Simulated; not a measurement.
**Elastic-constant calculation of CaS**

- system: CaS (Fm-3m, 2 atoms in the cell)
- method: DFT, LDA, PAW with the program's default frozen-core files, scalar-relativistic; elastic constants from stresses of strained cells, no spin polarisation

The structure derives from an entry of the Crystallography Open Database. It belongs to a series of runs on one base structure; here: ions clamped, PAW files.

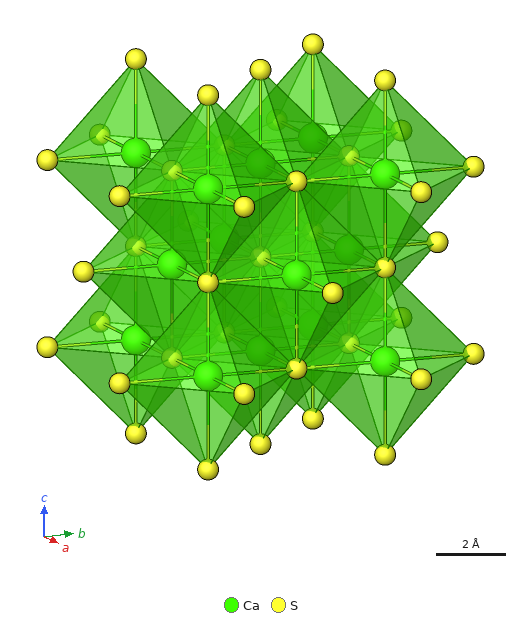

Fig. 1: The structure as given in the input (polyhedral view of the cell 4 times as large as that of the calculation, set on its symmetry axes, seen slightly off an axis; polyhedra are completed across the faces of the cell). An atom can appear more than once, as a periodic image.

**The input**
```yaml
crystal:
  lattice:
    - [0.0, 2.78221622346, 2.78221622346]
    - [2.78221622346, 0.0, 2.78221622346]
    - [2.78221622346, 2.78221622346, 0.0]
  atoms:
    - { symbol: Ca, position: [0.0, 0.0, 0.0] }
    - { symbol: S, position: [0.5, 0.5, 0.5] }
kpoints:
  mp_grid: { grid: [6, 6, 6] }
scf:
  occupations: { method: fixed }
hamiltonian:
  xc: lda
  pseudopotentials: { kind: paw }
elastic:
  mode: clamped_ion
  stencil: two_point
  amplitude: 0.008
```

Machine: 1 thread of Arm Neoverse V2, 24 GiB of memory available, shared host.

Command:
```bash
dft run input.yaml --threads 1 --pin off --max-ram 2560MiB --backend cpu --events-out ev --progress --plain --runs-dir out
```

**What the program printed**
```
Engine: dft, aarch64-unknown-linux-gnu
Pseudopotentials: kind: paw
Pseudopotential: Ca, paw, valence charge 10, recommended cutoff 420 eV (normal), Ca.paw
Pseudopotential: S, paw, valence charge 6, recommended cutoff 420 eV (normal), S.paw
Functional definition: SPW92
  exchange = slater_x
  correlation = pw_c
Crystal: 2 atoms, lattice volume = 43.073 Å³
Basis set: ecut = 420 eV, 869 PW (Γ)
Bands: 12, of which v1, the nominal top of the filled ones, is band 8 counted from 1 (7 counted from 0)
Symmetry: 48 space group operations
Space group: Fm-3m (ITA 225), of the structure as read, at distance tolerance 3.5e-5 Å
k-points: 16 of 216
Non-local potential: Ca, projectors of the file, l = 0: 3, l = 1: 2, l = 2: 2
Non-local potential: S, projectors of the file, l = 0: 2, l = 1: 2, l = 2: 2
PAW form: soft (Blöchl's): semilocal exchange-correlation on the pseudo side does not see the compensation charge
PAW frozen core: Ca, regenerated for the run's functional, and the local potential with it (the file was generated under x = pbe(κ = 0.804, μ = 0.2195149727645171), c = pbe(β = 0.06672455060314922))
PAW frozen core: S, regenerated for the run's functional, and the local potential with it (the file was generated under x = pbe(κ = 0.804, μ = 0.2195149727645171), c = pbe(β = 0.06672455060314922))
PAW one-centre angular grid: Ca, 110 points (default); XC on 64 Gauss nodes
PAW one-centre angular grid: S, 110 points (default); XC on 64 Gauss nodes
Initial density: superposition of atomic densities (neutral atoms: chi_scale 0, normalization atom), corrected by the library's trained network
Initial wavefunctions: pseudopotential atomic-orbital guess
Functional: x = slater, c = lda
SCF iter   1: F=—  HF=-2646.703986 eV  |F-HF|=—  |Δ(HF+E_count)|=         —  Δρ=5.86e-3  dr2=1.39e-2  ethr=1.77e-3  ⟨swp⟩=4.2  Hψ=1081  notcnv=0  defer=8
preconditioner: auto → none  [insulator: Δε(μ)=1.888 eV  Ē_g=16.214 eV  n_scr=14 (ndim 8)  ℏωp=21.2 eV  f_vac=0.000  ε∞_Penn≈2.7]
SCF iter   2: F=—  HF=-2646.699872 eV  |F-HF|=—  |Δ(HF+E_count)|=   4.11e-3  Δρ=2.64e-3  dr2=1.35e-3  ethr=8.69e-5  ⟨swp⟩=2.6  Hψ=406  notcnv=0  defer=29
SCF iter   3: F=—  HF=-2646.699585 eV  |F-HF|=—  |Δ(HF+E_count)|=   2.87e-4  Δρ=8.99e-4  dr2=2.37e-4  ethr=8.45e-6  ⟨swp⟩=2.9  Hψ=333  notcnv=0  defer=28
SCF iter   4: F=—  HF=-2646.699533 eV  |F-HF|=—  |Δ(HF+E_count)|=   5.24e-5  Δρ=1.33e-4  dr2=6.40e-6  ethr=1.48e-6  ⟨swp⟩=2.1  Hψ=276  notcnv=0  defer=13
SCF iter   5: F=—  HF=-2646.699528 eV  |F-HF|=—  |Δ(HF+E_count)|=   4.27e-6  Δρ=1.90e-5  dr2=5.01e-8  ethr=4.00e-8  ⟨swp⟩=2.0  Hψ=255  notcnv=0  defer=1
SCF iter   6: F=—  HF=-2646.699531 eV  |F-HF|=—  |Δ(HF+E_count)|=   2.26e-6  Δρ=3.10e-6  dr2=2.89e-9  ethr=3.13e-10  ⟨swp⟩=2.2  Hψ=318  notcnv=0  defer=1
SCF iter   7: F=—  HF=-2646.699531 eV  |F-HF|=—  |Δ(HF+E_count)|=   1.14e-9  Δρ=3.51e-7  dr2=3.99e-11  ethr=1.80e-11  ⟨swp⟩=2.9  Hψ=315  notcnv=0  defer=1
SCF iter   8: F=—  HF=-2646.699531 eV  |F-HF|=—  |Δ(HF+E_count)|=  9.09e-13  Δρ=9.44e-8  dr2=3.03e-12  ethr=2.50e-13 (applied; sched 1.00e-12)  ⟨swp⟩=2.0  Hψ=318  notcnv=0  defer=1
SCF iter   9: F=-2646.699531 eV  HF=-2646.699531 eV  |F-HF|=0.00e0  |Δ(HF+E_count)|=  1.82e-12  Δρ=1.15e-8  dr2=5.73e-14  ethr=1.00e-12  ⟨swp⟩=4.2  Hψ=1055  notcnv=0
SCF 1 converged in 9 iterations: F = -2646.699531 eV  dr2 = 5.73e-14
  greatest PAW one-centre occupation: 0.996 electrons in one spin orbital (limit 2), on the Ca atom at site 0 (counted from 0), in its partial waves of l = 0
Crystal: 2 atoms, lattice volume = 42.728 Å³
Symmetry: 16 space group operations
k-points: 30 of 216
Initial density: handed on by an earlier stage of this run
Initial wavefunctions: those handed on with the density
iter 1 solved again at ethr=1.28e-6 eV; its pass at ethr=3.10e-3 eV (dr2=2.05e-4 eV) is discarded
SCF iter   1: F=—  HF=-2646.698274 eV  |F-HF|=—  |Δ(HF+E_count)|=         —  Δρ=6.77e-4  dr2=2.68e-4  ethr=1.28e-6  ⟨swp⟩=2.2  Hψ=2310  notcnv=0  defer=39
preconditioner: auto → none  [insulator: Δε(μ)=1.946 eV  Ē_g=16.264 eV  n_scr=14 (ndim 8)  ℏωp=21.3 eV  f_vac=0.000  ε∞_Penn≈2.7]
SCF iter   2: F=—  HF=-2646.698165 eV  |F-HF|=—  |Δ(HF+E_count)|=   1.09e-4  Δρ=2.52e-4  dr2=3.46e-5  ethr=1.28e-6  ⟨swp⟩=2.1  Hψ=548  notcnv=0  defer=58
SCF iter   3: F=—  HF=-2646.698153 eV  |F-HF|=—  |Δ(HF+E_count)|=   1.20e-5  Δρ=7.71e-5  dr2=4.18e-6  ethr=2.16e-7  ⟨swp⟩=2.0  Hψ=480  notcnv=0  defer=8
SCF iter   4: F=—  HF=-2646.698151 eV  |F-HF|=—  |Δ(HF+E_count)|=   2.10e-6  Δρ=2.42e-5  dr2=1.19e-7  ethr=2.61e-8  ⟨swp⟩=2.1  Hψ=491  notcnv=0  defer=6
SCF iter   5: F=—  HF=-2646.698151 eV  |F-HF|=—  |Δ(HF+E_count)|=   2.20e-7  Δρ=3.94e-6  dr2=2.57e-9  ethr=7.45e-10  ⟨swp⟩=2.2  Hψ=600  notcnv=0  defer=4
SCF iter   6: F=—  HF=-2646.698151 eV  |F-HF|=—  |Δ(HF+E_count)|=  3.97e-10  Δρ=4.58e-7  dr2=3.72e-11  ethr=1.60e-11  ⟨swp⟩=2.3  Hψ=552  notcnv=0  defer=4
SCF iter   7: F=—  HF=-2646.698151 eV  |F-HF|=—  |Δ(HF+E_count)|=  2.73e-12  Δρ=5.89e-8  dr2=6.01e-13  ethr=2.33e-13 (applied; sched 1.00e-12)  ⟨swp⟩=2.3  Hψ=593  notcnv=0  defer=4
SCF iter   8: F=-2646.698151 eV  HF=-2646.698151 eV  |F-HF|=0.00e0  |Δ(HF+E_count)|=  9.09e-13  Δρ=4.51e-9  dr2=3.66e-15  ethr=1.00e-12  ⟨swp⟩=4.1  Hψ=1174  notcnv=0
SCF 2 converged in 8 iterations: F = -2646.698151 eV  dr2 = 3.66e-15
Crystal: 2 atoms, lattice volume = 43.417 Å³
iter 1 solved again at ethr=2.32e-9 eV; its pass at ethr=3.10e-3 eV (dr2=3.71e-7 eV) is discarded
SCF iter   1: F=—  HF=-2646.698234 eV  |F-HF|=—  |Δ(HF+E_count)|=         —  Δρ=2.81e-5  dr2=3.73e-7  ethr=2.32e-9  ⟨swp⟩=2.1  Hψ=2162  notcnv=0  defer=34
preconditioner: auto → none  [insulator: Δε(μ)=1.990 eV  Ē_g=16.232 eV  n_scr=14 (ndim 8)  ℏωp=21.1 eV  f_vac=0.000  ε∞_Penn≈2.7]
SCF iter   2: F=—  HF=-2646.698234 eV  |F-HF|=—  |Δ(HF+E_count)|=   1.41e-7  Δρ=9.65e-6  dr2=4.21e-8  ethr=2.32e-9  ⟨swp⟩=2.5  Hψ=467  notcnv=0  defer=34
SCF iter   3: F=—  HF=-2646.698234 eV  |F-HF|=—  |Δ(HF+E_count)|=   1.38e-8  Δρ=2.39e-6  dr2=3.42e-9  ethr=2.63e-10  ⟨swp⟩=2.0  Hψ=484  notcnv=0  defer=34
SCF iter   4: F=—  HF=-2646.698234 eV  |F-HF|=—  |Δ(HF+E_count)|=  8.50e-10  Δρ=8.15e-7  dr2=9.87e-11  ethr=2.14e-11  ⟨swp⟩=2.0  Hψ=478  notcnv=0  defer=34
SCF iter   5: F=—  HF=-2646.698234 eV  |F-HF|=—  |Δ(HF+E_count)|=  5.41e-11  Δρ=1.35e-7  dr2=2.34e-12  ethr=6.17e-13 (applied; sched 1.00e-12)  ⟨swp⟩=2.2  Hψ=588  notcnv=0  defer=34
SCF iter   6: F=-2646.698234 eV  HF=-2646.698234 eV  |F-HF|=9.09e-13  |Δ(HF+E_count)|=  9.09e-13  Δρ=9.68e-9  dr2=2.28e-14  ethr=1.00e-12  ⟨swp⟩=3.0  Hψ=1324  notcnv=0
SCF 3 converged in 6 iterations: F = -2646.698234 eV  dr2 = 2.28e-14
Crystal: 2 atoms, lattice volume = 43.072 Å³
Symmetry: 8 space group operations
k-points: 46 of 216
iter 1 solved again at ethr=2.52e-7 eV; its pass at ethr=3.10e-3 eV (dr2=4.04e-5 eV) is discarded
SCF iter   1: F=—  HF=-2646.699222 eV  |F-HF|=—  |Δ(HF+E_count)|=         —  Δρ=1.97e-4  dr2=1.10e-5  ethr=2.52e-7  ⟨swp⟩=3.4  Hψ=3767  notcnv=0  defer=54
preconditioner: auto → none  [insulator: Δε(μ)=1.952 eV  Ē_g=16.248 eV  n_scr=14 (ndim 8)  ℏωp=21.2 eV  f_vac=0.000  ε∞_Penn≈2.7]
SCF iter   2: F=—  HF=-2646.699224 eV  |F-HF|=—  |Δ(HF+E_count)|=   1.98e-6  Δρ=9.87e-5  dr2=2.73e-6  ethr=6.88e-8  ⟨swp⟩=1.0  Hψ=552  notcnv=0  defer=11
SCF iter   3: F=—  HF=-2646.699225 eV  |F-HF|=—  |Δ(HF+E_count)|=   1.48e-6  Δρ=3.27e-6  dr2=2.87e-9  ethr=1.70e-8  ⟨swp⟩=1.0  Hψ=552  notcnv=0  defer=11
SCF iter   4: F=—  HF=-2646.699226 eV  |F-HF|=—  |Δ(HF+E_count)|=   8.32e-7  Δρ=2.01e-6  dr2=2.88e-9  ethr=1.79e-11  ⟨swp⟩=2.1  Hψ=929  notcnv=0  defer=1
SCF iter   5: F=—  HF=-2646.699226 eV  |F-HF|=—  |Δ(HF+E_count)|=  9.81e-10  Δρ=3.56e-7  dr2=1.76e-11  ethr=1.79e-11  ⟨swp⟩=2.0  Hψ=727  notcnv=0  defer=1
SCF iter   6: F=—  HF=-2646.699226 eV  |F-HF|=—  |Δ(HF+E_count)|=  9.09e-13  Δρ=5.56e-8  dr2=1.15e-12  ethr=1.10e-13 (applied; sched 1.00e-12)  ⟨swp⟩=2.3  Hψ=903  notcnv=0  defer=1
SCF iter   7: F=-2646.699226 eV  HF=-2646.699226 eV  |F-HF|=0.00e0  |Δ(HF+E_count)|=  4.55e-13  Δρ=1.52e-8  dr2=6.27e-14  ethr=1.00e-12  ⟨swp⟩=4.9  Hψ=1877  notcnv=0
SCF 4 converged in 7 iterations: F = -2646.699226 eV  dr2 = 6.27e-14
iter 1 solved again at ethr=2.04e-11 eV; its pass at ethr=3.10e-3 eV (dr2=3.26e-9 eV) is discarded
SCF iter   1: F=—  HF=-2646.699226 eV  |F-HF|=—  |Δ(HF+E_count)|=         —  Δρ=4.44e-6  dr2=2.84e-9  ethr=2.04e-11  ⟨swp⟩=3.3  Hψ=3614  notcnv=0  defer=51
preconditioner: auto → none  [insulator: Δε(μ)=1.951 eV  Ē_g=16.249 eV  n_scr=14 (ndim 8)  ℏωp=21.2 eV  f_vac=0.000  ε∞_Penn≈2.7]
SCF iter   2: F=—  HF=-2646.699226 eV  |F-HF|=—  |Δ(HF+E_count)|=   3.24e-9  Δρ=2.20e-6  dr2=5.29e-10  ethr=1.78e-11  ⟨swp⟩=2.1  Hψ=703  notcnv=0  defer=51
SCF iter   3: F=—  HF=-2646.699226 eV  |F-HF|=—  |Δ(HF+E_count)|=   1.17e-9  Δρ=6.01e-7  dr2=1.12e-10  ethr=3.31e-12  ⟨swp⟩=2.4  Hψ=824  notcnv=0  defer=51
SCF iter   4: F=—  HF=-2646.699226 eV  |F-HF|=—  |Δ(HF+E_count)|=  4.09e-11  Δρ=9.11e-8  dr2=1.65e-12  ethr=6.97e-13 (applied; sched 1.00e-12)  ⟨swp⟩=2.0  Hψ=728  notcnv=0  defer=51
SCF iter   5: F=-2646.699226 eV  HF=-2646.699226 eV  |F-HF|=1.36e-12  |Δ(HF+E_count)|=  9.09e-13  Δρ=1.13e-8  dr2=2.47e-14  ethr=1.00e-12  ⟨swp⟩=2.8  Hψ=2079  notcnv=0
SCF 5 converged in 5 iterations: F = -2646.699226 eV  dr2 = 2.47e-14
SCF converged after 9 iterations
Free energy (F): -2646.699531 eV
Harris-Foulkes:  -2646.699531 eV  (|F-HF|=0.00e0)
Internal energy: -2646.699531 eV  (E = F + TS)
E sigma→0 (E₀):  -2646.699531 eV
Fermi energy:    6.491370 eV
--- Per-component energies (eV) ---
  E_band       = -124.381096
  E_kinetic    = 387.860565
  E_local      = -796.485653  (includes V_loc(G=0)·N_el)
  E_nonlocal   = 96.258554
  E_hartree    = 260.012893
  E_xc         = -233.623917
  E_vxc        = -260.543616  (∫ρ·V_xc dr)
  E_paw        = -1385.157186  (= ΣΔE_a)
  E_vpaw       = -71.496734  (= ΣTr[D̂ρ^β])
  E_aug_tail   = -0.000003  (compensation charges beyond the density's cutoff)
  E_ewald      = -976.001146
  E_core_change = 0.436363  (= ΣΔE_core)
  E_smearing   = -0.000000  (= −TS)
  E_closure    = 0.000000  (closes the sum)
  Σ components = -2646.699531   (vs F -2646.699531, Δ=0.00e0)
--- Forces (eV/Å), atoms counted from 1 ---
  atom   1  Ca    -0.00000000     0.00000000    -0.00000000
  atom   2  S      0.00000000     0.00000000     0.00000000
  max |Σ_I F_I| component: 5.52e-30 eV/Å
--- Stress (GPa, compression-positive) ---
       -0.001452       0.000000       0.000000
       -0.000000      -0.001452       0.000000
        0.000000       0.000000      -0.001452
  P = ⅓ Tr σ = -0.0015 GPa (-0.015 kbar)
--- Band table (eV; the first three rows and the last of 16) ---
  k-point 0: bands = ["-32.1200", "-13.3523", "-13.3523", "-13.3523", "-5.0513", "6.4914", "6.4914", "6.4914", "10.4280", "10.4280", "10.4280", "10.8160"]
  k-point 1: bands = ["-32.1156", "-13.4149", "-13.3568", "-13.3568", "-4.8248", "5.3333", "6.0535", "6.0535", "10.4933", "10.8584", "10.8584", "11.9263"]
  k-point 2: bands = ["-32.1067", "-13.5352", "-13.3657", "-13.3657", "-4.3308", "3.7378", "5.4097", "5.4097", "10.8969", "11.8898", "11.8898", "13.3528"]
  k-point 15: bands = ["-32.0967", "-13.4996", "-13.4469", "-13.4326", "-4.2205", "4.2494", "4.9378", "4.9469", "9.9365", "12.3906", "12.4151", "13.1567"]
--- Elastic constants: 2 strain directions × 2 members + reference (group order 48) ---
  dense FFT box of the reference and of every strained cell: 27×27×27
  strains applied: 11, 23; error gains: componentwise 1.00 (the most a stress slope's error grows in a printed constant), spectral 1.73 (1 for all six strains in a standard setting)
  C = ∂σ_k/∂η_j (tension-positive GPa; Voigt order 11 22 33 23 13 12):
       155.457     23.823     23.823     -0.000     -0.000      0.000
        23.823    155.457     23.823      0.000      0.000     -0.000
        23.823     23.823    155.457     -0.000      0.000      0.000
         0.000     -0.000     -0.000     35.291      0.000     -0.000
         0.000     -0.000      0.000     -0.000     35.291      0.000
        -0.000      0.000      0.000     -0.000      0.000     35.291
  reference stress σ⁰ (GPa):      0.001      0.001      0.001     -0.000     -0.000      0.000
  C* (energy form; C + prestress term) asymmetry max|C*_kj − C*_jk| = 1.066e-14 GPa — a small one proves nothing (zero by symmetry where the batch's group is 432, −43m or m−3m); a large one is finite-difference/SCF noise where every solve meets its electron count
  moduli (Voigt/Reuss/Hill, GPa): K = 67.70/67.70/67.70   G = 47.50/43.33/45.42   E = 111.35   ν = 0.226
  mechanically stable: yes (min eigenvalue of sym C = 35.29 GPa)
  strain η (Voigt 11):  stress-route row diagonal C_11 = 155.46 GPa, energy-path curvature d²(F+E_count+ΔE)/dδ²/Ω₀ = 155.36 GPa
         δ    σ_11 (GPa)             F (eV)   n_scf  n_hpsi   n_pw
    -8.000e-3      -1.3046       -2646.6981509       8    7208    869
     8.000e-3       1.1827       -2646.6982341       6    5963    869
  strain η (Voigt 23):  stress-route row diagonal C_44 = 35.29 GPa, energy-path curvature d²(F+E_count+ΔE)/dδ²/Ω₀ = 35.29 GPa
         δ    σ_23 (GPa)             F (eV)   n_scf  n_hpsi   n_pw
    -8.000e-3      -0.2823       -2646.6992263       7   10015    869
     8.000e-3       0.2823       -2646.6992263       5    8656    869
```

**File elastic.tsv**
```
# convention: tension-positive GPa; Voigt order 11 22 33 23 13 12; engineering shear strains; stresses and constants hold the Pulay correction, whose part of sigma0, of c and of each member's stress the lines and columns named pulay_correction_..._gpa give (of
# sigma0_gpa = 1.4517005179e-3 1.4517005179e-3 1.4517005179e-3 -3.7057778929e-16 -3.2425556563e-16 4.6322223661e-17
# pulay_correction_sigma0_gpa = -7.2171551335e-3 -7.2171551335e-3 -7.2171551335e-3 -0.0000000000e0 2.8272841590e-21 -1.4136420795e-21
# c_energy_asymmetry_gpa = 1.0658141036e-14
# group_order = 48
# error_gain_componentwise = 1.0000000000e0	error_gain_spectral = 1.7320508076e0
# k_voigt_gpa = 6.7701267148e1	k_reuss_gpa = 6.7701267148e1	k_hill_gpa = 6.7701267148e1
# g_voigt_gpa = 4.7501171530e1	g_reuss_gpa = 4.3329304257e1	g_hill_gpa = 4.5415237893e1
# youngs_gpa = 1.1134769574e2	poisson = 2.2588475707e-1
# min_eigenvalue_gpa = 3.5290833339e1	stable = true
# k	c_k1_gpa	c_k2_gpa	c_k3_gpa	c_k4_gpa	c_k5_gpa	c_k6_gpa	c_energy_k1_gpa	c_energy_k2_gpa	c_energy_k3_gpa	c_energy_k4_gpa	c_energy_k5_gpa	c_energy_k6_gpa	pulay_correction_c_k1_gpa	pulay_correction_c_k2_gpa	pulay_correction_c_k3_gpa	pulay_correction_c_k4_gpa	pu
```

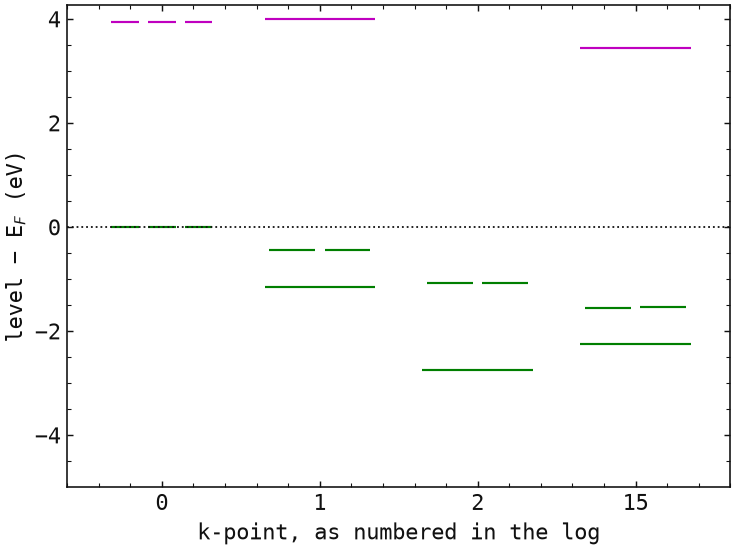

Fig. 2: Kohn–Sham levels near the Fermi level (dotted) at the few k-points that the log prints; levels within 0.02 eV of each other stand side by side. Among these points the highest filled and lowest empty levels are 3.45 eV apart; the gap on the full mesh, 1.97 eV, has an edge at a point that isn't printed.

**Key numbers**

| quantity | value |
| --- | --- |
| outcome | converged |
| space group (tolerance 0.01 Å) | Fm-3m (225) |
| electrons treated | 16 |
| free energy | −2646.6995 eV |
| Fermi energy | 6.491 eV |
| gap on the k-point mesh | 1.97 eV |
| pressure | 0.00 GPa |
| largest force (length of the vector) | under 0.001 eV/Å |
| wall time | 4.2 s |
| peak memory | 0.27 GiB |
